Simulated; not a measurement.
# Charge states of Au_Ca in CaF₂

Au on a Ca site (Au_Ca) in CaF₂ (Fm3̄m), in a supercell of 81 atoms, by PBEsol. Formation energies are given with chemical potentials of the pure elements. For Ca that is the Ca-rich limit. Other conditions shift all charge states alike, by an amount that depends on the compounds of Au too. Each straight piece belongs to one charge state, whose charge is the slope; dots mark the transition levels.

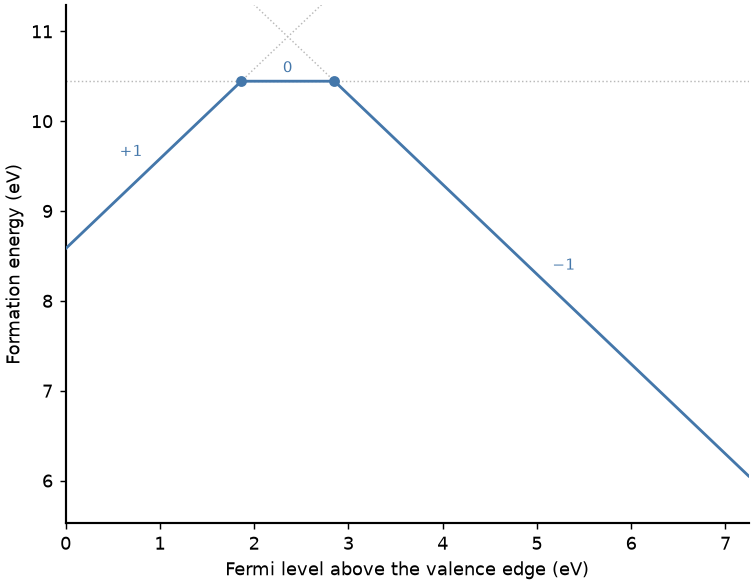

From the valence edge to the conduction edge the lowest charge state goes +1 → 0 → −1. The transition levels are ε(+1/0) = 1.86 eV and ε(0/−1) = 2.85 eV, counted from the valence edge.

| charge state | formation energy at the valence edge (eV) | at the conduction edge (eV) |
| --- | --- | --- |
| +1 | 8.58 | 15.83 |
| 0 | 10.45 | 10.45 |
| −1 | 13.30 | 6.05 |

Charge states from +1 to −1 were run. The corrections for finite cell size reach 0.29 eV. The gap of 7.25 eV is that of PBEsol, which is as a rule too small; with a hybrid functional levels can move by an eV or more too. The chemical potential of Au is that of the pure element; where a compound with the host's elements holds it more firmly, the true limit is lower, which raises all these energies alike and leaves the levels alone.

Values given without a source come from calculations.

Wall times in the study that this comes from, which may hold more runs than are used here, all on 4 threads of Arm Neoverse V1, shared host:

| run | level | formula | atoms | charge | k-mesh | cutoff | runs | wall time |
| --- | --- | --- | --- | --- | --- | --- | --- | --- |
| relaxation of atoms | PBEsol | Ca26AuF54 | 81 | -1 | 1×1×1 | 420 eV | 1 | 2 min |
| relaxation of atoms | PBEsol, spin-polarised | Ca26AuF54 | 81 | 0 | 1×1×1 | 420 eV | 1 | 9.4 min |
| relaxation of atoms | PBEsol | Ca26AuF54 | 81 | +1 | 1×1×1 | 420 eV | 1 | 10 min |
| relaxation of atoms | PBEsol, spin-polarised | Ca26AuF54 | 81 | +1 | 1×1×1 | 420 eV | 1 | 7.2 min |
| relaxation of atoms | PBEsol | CaF2 | 81 | 0 | 1×1×1 | 420 eV | 1 | 26 s |
| SCF and bands | PBEsol | CaF2 | 3 | 0 | 9×9×9 | 420 eV | 2 | 1.1 s each |
| SCF, from a saved state | PBEsol | Ca26AuF54 | 81 | -1 | 2×2×2 | 420 eV | 1 | 2.6 min |
| SCF, from a saved state | PBEsol, spin-polarised | Ca26AuF54 | 81 | 0 | 2×2×2 | 420 eV | 3 | 8.3 to 11 min each |
| SCF and fields at the nuclei, from a saved state | PBEsol, spin-polarised | Ca26AuF54 | 81 | 0 | 2×2×2 | 420 eV | 1 | 4.9 min |
| SCF, from a saved state | PBEsol | Ca26AuF54 | 81 | +1 | 2×2×2 | 420 eV | 1 | 2.6 min |
| SCF and fields at the nuclei, from a saved state | PBEsol, spin-polarised | Ca26AuF54 | 81 | +1 | 2×2×2 | 420 eV | 1 | 4.9 min |
| SCF | PBEsol | CaF2 | 81 | 0 | 2×2×2 | 420 eV | 1 | 49 s |
| place-levels (post-processing) | PBEsol | Ca26AuF54 | 81 | 0 | – | – | 1 | 0.77 s |

Each time is that of one step. Some steps read the files of earlier runs, which need not all be listed here.
